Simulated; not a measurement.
**CaZrS3 (Pnma): band gap by G0W0 on HSE06**

Aim: the quasiparticle gap of CaZrS3 (Pnma), starting from HSE06.

Main program and level: unnamed code; HSE06, then G0W0 on it, plane waves, PAW.

## Step 1: The starting structure

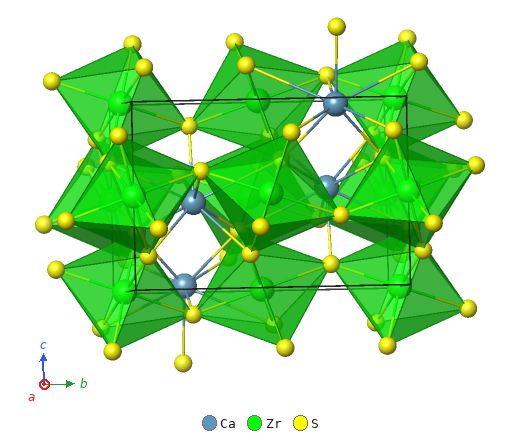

Start, viewed slightly off an axis; calcium blue, zirconium green, sulfur yellow. Some periodic images of atoms are drawn too.

The cell and positions are those that the Materials Project relaxed with its own functionals (PBE, PBE+U or r2SCAN), kept fixed. The default PAW set here is soft_2. Its files were made with PBE.

## Step 2: HSE06 levels on the mesh and at listed points

HSE06 mixes in a quarter of exact exchange at short range.

This step: DFT, HSE06, plane waves, PAW.

Input file input.yaml:

```yaml
crystal:
  lattice:
    - [7.082334, 0.0, 0.0]
    - [0.0, 9.662054, 0.0]
    - [0.0, 0.0, 6.5877]
  atoms:
    - { symbol: Ca, position: [0.09278, 0.25, 0.033387] }
    - { symbol: Ca, position: [0.40722, 0.75, 0.533387] }
    - { symbol: Ca, position: [0.59278, 0.25, 0.466613] }
    - { symbol: Ca, position: [0.90722, 0.75, 0.966613] }
    - { symbol: Zr, position: [0.0, 0.0, 0.5] }
    - { symbol: Zr, position: [0.5, 0.0, 0.0] }
    - { symbol: Zr, position: [0.5, 0.5, 0.0] }
    - { symbol: Zr, position: [0.0, 0.5, 0.5] }
    - { symbol: S, position: [0.190566, 0.56411, 0.816615] }
    - { symbol: S, position: [0.309434, 0.43589, 0.316615] }
    - { symbol: S, position: [0.690566, 0.93589, 0.683385] }
    - { symbol: S, position: [0.809434, 0.06411, 0.183385] }
    - { symbol: S, position: [0.809434, 0.43589, 0.183385] }
    - { symbol: S, position: [0.690566, 0.56411, 0.683385] }
    - { symbol: S, position: [0.309434, 0.06411, 0.316615] }
    - { symbol: S, position: [0.190566, 0.93589, 0.816615] }
    - { symbol: S, position: [0.965508, 0.25, 0.625417] }
    - { symbol: S, position: [0.534492, 0.75, 0.125417] }
    - { symbol: S, position: [0.465508, 0.25, 0.874583] }
    - { symbol: S, position: [0.034492, 0.75, 0.374583] }
kpoints:
  mp_grid: { grid: [2, 2, 2] }
  band_path:
    path:
      - [0.0, 0.0, 0.0]
      - [0.5, 0.0, 0.0]
      - [0.5, 0.5, 0.0]
      - [0.0, 0.5, 0.0]
      - [0.0, 0.0, 0.5]
      - [0.5, 0.0, 0.5]
      - [0.5, 0.5, 0.5]
      - [0.0, 0.5, 0.5]
    npoints: 1
hamiltonian:
  xc: hse06
scf:
  occupations: { method: fixed }
  n_extra_bands: 10
output:
  eigenvalues: true
```

Run with:

```
$ dft run input.yaml --threads 24 --pin off --max-ram 82944MiB --backend cuda --events-out ev --progress --plain --runs-dir out --devices 1 --max-vram 78GiB
```

Numbers of over 12 decimals in the logs are rounded to 6 here.

The log of the run:

```text
scf.n_extra_bands = 10 over 80 filled bands (N_el = 160.0): the run solves 90 bands
GPUs: using 1 of 1 available (devices: 1).
Engine: dft, aarch64-unknown-linux-gnu
Pseudopotentials: kind: paw
Pseudopotential: Ca, paw, valence charge 10, recommended cutoff 420 eV (normal), Ca.paw
Pseudopotential: Zr, paw, valence charge 12, recommended cutoff 420 eV (normal), Zr.paw
Pseudopotential: S, paw, valence charge 6, recommended cutoff 420 eV (normal), S.paw
Functional definition: HSE06
  parameter a = 0.25
  parameter omega = 0.11/bohr
  exchange = pbe_x - a*pbe_x_sr(omega) + a*exact_x_sr(omega)
  correlation = pbe_c
davidson cushion auto → on  (no smearing: the cushion is to keep the highest requested band from converging to the state above it; pin scf.eigensolver.cushion to override)
[...]
Crystal: 20 atoms, lattice volume = 450.796 Å³
Basis set: ecut = 420 eV, 8793 PW (Γ)
Bands: 90, of which v1, the nominal top of the filled ones, is band 80 counted from 1 (79 counted from 0)
Symmetry: 8 space group operations
Space group: Pnma (ITA 62), of the structure as read, at distance tolerance 7.7e-5 Å
k-points: 8
Non-local potential: Ca, projectors of the file, l = 0: 3, l = 1: 2, l = 2: 2
Non-local potential: Zr, projectors of the file, l = 0: 3, l = 1: 2, l = 2: 2, l = 3: 2
Non-local potential: S, projectors of the file, l = 0: 2, l = 1: 2, l = 2: 2
PAW form: soft (Blöchl's): semilocal exchange-correlation on the pseudo side does not see the compensation charge
PAW frozen core: Ca, regenerated for the run's functional, and the local potential with it (the file was generated under x = pbe(κ = 0.804, μ = 0.219515), c = pbe(β = 0.066725))
PAW frozen core: Zr, regenerated for the run's functional, and the local potential with it (the file was generated under x = pbe(κ = 0.804, μ = 0.219515), c = pbe(β = 0.066725))
PAW frozen core: S, regenerated for the run's functional, and the local potential with it (the file was generated under x = pbe(κ = 0.804, μ = 0.219515), c = pbe(β = 0.066725))
PAW one-centre angular grid: Ca, 110 points (default); XC on 64 Gauss nodes
PAW one-centre angular grid: Zr, 590 points (default); XC on 64 Gauss nodes
PAW one-centre angular grid: S, 110 points (default); XC on 64 Gauss nodes
Initial density: superposition of atomic densities (neutral atoms: chi_scale 0, normalization atom), corrected by the library's trained network
Initial wavefunctions: pseudopotential atomic-orbital guess
[...]
Functional: x = pbe(κ = 0.804, μ = 0.219515), c = pbe(β = 0.066725), warm-up for x = pbe(κ = 0.804, μ = 0.219515) + 0.25 (exact − pbe) at short range (hse, ω = 0.207870 Å⁻¹), c = pbe(β = 0.066725); HSE06 as pw.x's `hse` composes it (authors' and Libxc's form: `xc: wpbeh`)
SCF iter   1: F=—  HF=-34862.711209 eV  |F-HF|=—  |Δ(HF+E_count)|=         —  Δρ=1.51e-3  dr2=7.81e-3  ethr=1.77e-3  ⟨swp⟩=8.0  Hψ=3614  notcnv=0
preconditioner: auto → none  [insulator: Δε(μ)=1.200 eV  Ē_g=6.592 eV  n_scr=94 (ndim 8)  ℏωp=17.1 eV  f_vac=0.000]
SCF iter   2: F=—  HF=-34862.721185 eV  |F-HF|=—  |Δ(HF+E_count)|=   9.98e-3  Δρ=6.66e-4  dr2=1.51e-3  ethr=4.88e-6  ⟨swp⟩=5.5  Hψ=2838  notcnv=0
[...]
SCF iter   4: F=-34862.722217 eV  HF=-34862.722183 eV  |F-HF|=3.31e-5  |Δ(HF+E_count)|=   1.14e-4  Δρ=1.22e-4  dr2=6.39e-5  ethr=3.97e-8  ⟨swp⟩=3.6  Hψ=3605  notcnv=0
SCF 1 stopped early in 4 iterations: F = -34862.722217 eV  dr2 = 6.39e-5
  greatest PAW one-centre occupation: 0.995 electrons in one spin orbital (limit 2), on the Ca atom at site 2 (counted from 0), in its partial waves of l = 0
[...]
Exchange kernel: α = 0.2500, screened, ω = 0.2079 Å⁻¹, Wigner–Seitz truncation, v(0) = 1022.5349 eV·Å³, q-mesh 2×2×2, nearest image of the exchange supercell L = 13.18 Å, pair-density grid 36×48×36, without the augmentation charges, whose exchange is taken in its separable form by FFT convolution over the k-point mesh (sized by the pseudopotential files, 48×72×45 at the most), smooth part of the exact exchange by density-matrix convolution in up to 6.87 GiB of GPU memory as planned if the GPU has room (build and FFT work areas not counted)
[...]
hybrid outer 1: dexx = +9.943e-2 eV, tail = 1.41e-4 eV
[...]
SCF 3 converged in 5 iterations: F = -34883.455363 eV  dr2 = 1.23e-8
[...]
hybrid outer 2: dexx = +8.560e-6 eV, tail = 5.45e-8 eV, Δε = 2.10e-3 eV (about 4.66e-5 eV left of the loop's levels)
[...]
NSCF: frozen V_eff on 8 k-points
hybrid SCF converged: 2 outer / 12 inner (+4 warm-up), last move |dexx| = 8.56e-6 eV, tail = 5.45e-8 eV
Stability not checked: this state was not tested for a lower state beside it, because the functional holds exact exchange (a hybrid, or Hartree-Fock), whose exchange loop this test does not read (fock_operator; see scf.lower_state_search)
Free energy (F): -34883.455364 eV
Frozen-core exchange: fock
Harris-Foulkes:  -34883.455364 eV  (|F-HF|=3.72e-9)
Internal energy: -34883.455364 eV  (E = F + TS)
E sigma→0 (E₀):  -34883.455364 eV
Fermi energy:    6.426521 eV
--- Per-component energies (eV) ---
  E_band       = -1440.300972
  E_kinetic    = 3720.027125
  E_local      = -7654.156551  (includes V_loc(G=0)·N_el)
  E_nonlocal   = 893.654199
  E_hartree    = 2494.696804
  E_xc         = -1900.480968
  E_vxc        = -2003.122089  (∫ρ·V_xc dr)
  E_exx        = -376.462029  (= α·E_x^exact, valence–valence)
  E_paw        = -22559.492808  (= ΣΔE_a)
  E_vpaw       = -633.174453  (= ΣTr[D̂ρ^β])
  E_aug_tail   = 0.000086  (compensation charges beyond the density's cutoff)
  E_ewald      = -9497.935742
  E_core_change = -3.305480  (= ΣΔE_core)
  E_smearing   = -0.000000  (= −TS)
  E_closure    = -0.000000  (closes the sum)
  Σ components = -34883.455364   (vs F -34883.455364, Δ=7.28e-12)
--- Band table (eV; the first three rows and the last of 8) ---
  k-point 0: bands = ["-46.1170", "-46.1168", "-46.1164", "-46.1162", "-36.4140", "-36.4139", "-36.4131", "-36.4129", "-22.7631", "-22.7614", "-22.7468", "-22.7457", "-22.7424", "-22.7397", "-22.7311", "-22.7217", "-22.7206", "-22.7083", "-22.7076", "-22.7028", "-15.9852", "-15.9820", "-15.9808", "-15.9741", "-15.9717", "-15.9655", "-15.9649", "-15.9647", "-15.9608", "-15.9607", "-15.9369", "-15.9361", "-7.2048", "-6 [...]
  k-point 1: bands = ["-46.1167", "-46.1167", "-46.1164", "-46.1164", "-36.4138", "-36.4138", "-36.4131", "-36.4131", "-22.7540", "-22.7540", "-22.7524", "-22.7524", "-22.7398", "-22.7398", "-22.7249", "-22.7249", "-22.7166", "-22.7166", "-22.7075", "-22.7075", "-15.9801", "-15.9801", "-15.9743", "-15.9743", "-15.9704", "-15.9704", "-15.9675", "-15.9675", "-15.9565", "-15.9565", "-15.9439", "-15.9439", "-6.7177", "-6 [...]
  k-point 2: bands = ["-46.1169", "-46.1169", "-46.1163", "-46.1163", "-36.4140", "-36.4140", "-36.4130", "-36.4130", "-22.7621", "-22.7621", "-22.7462", "-22.7462", "-22.7354", "-22.7354", "-22.7297", "-22.7297", "-22.7164", "-22.7164", "-22.7058", "-22.7058", "-15.9814", "-15.9814", "-15.9785", "-15.9785", "-15.9700", "-15.9700", "-15.9645", "-15.9645", "-15.9608", "-15.9608", "-15.9365", "-15.9365", "-6.9597", "-6 [...]
  k-point 7: bands = ["-46.1166", "-46.1166", "-46.1166", "-46.1166", "-36.4135", "-36.4135", "-36.4135", "-36.4135", "-22.7570", "-22.7570", "-22.7570", "-22.7570", "-22.7297", "-22.7297", "-22.7297", "-22.7297", "-22.7109", "-22.7109", "-22.7109", "-22.7109", "-15.9794", "-15.9794", "-15.9794", "-15.9794", "-15.9734", "-15.9734", "-15.9734", "-15.9734", "-15.9438", "-15.9438", "-15.9438", "-15.9438", "-6.4452", "-6 [...]
```

Elapsed: 11 s, on 1 × NVIDIA GB200 (shared by 2 runs) with 24 threads of Arm Neoverse V2, shared host; peak memory 2.1 GiB.

Reading the cycles: dr2 is the Hartree energy of the density residual (eV), the measure of convergence; HF is the Harris–Foulkes estimate of the energy, which meets the free energy F at convergence.

This step gave:

- gap: 2.016 eV
- valence top at: Γ
- conduction bottom at: Γ
- least direct gap: 2.016 eV
- exact-exchange fraction: 0.25

Over mesh and listed points the gap is 2.016 eV, direct, at k = Γ.

(Part 1 of 2 ends here.)

[Paths, hosts, dates, memory and timing lines, banners, echoed tables and standing remarks are left out of the program output.]

[Logs are printed without paths, hosts, clocks, repeated set-up lines and the standing remarks that a program may print on its own settings, such as how far it seeks lower states.]

[Runs of the session that timed out or met a known fault of the program may be left out.]

[Cells called generated may have been cut or substituted from an entry of the Crystallography Open Database or the Materials Project.]

[Hosts, paths, dates, database ids (printed as entryN), source tags and the programs' standing remarks are cut or masked in the printed files.]

[Where an RPA ε∞ is given, it is that of the G0W0 mesh and is not shown converged in it. Names of k-points follow the symmetry that the program found, which can be lower than the space group named. Band edges on a path are those of the sampled points; other points can move an edge, and change direct to indirect where valleys lie close.]

[Hybrid gaps are those of their k-mesh and are not shown converged in it.]
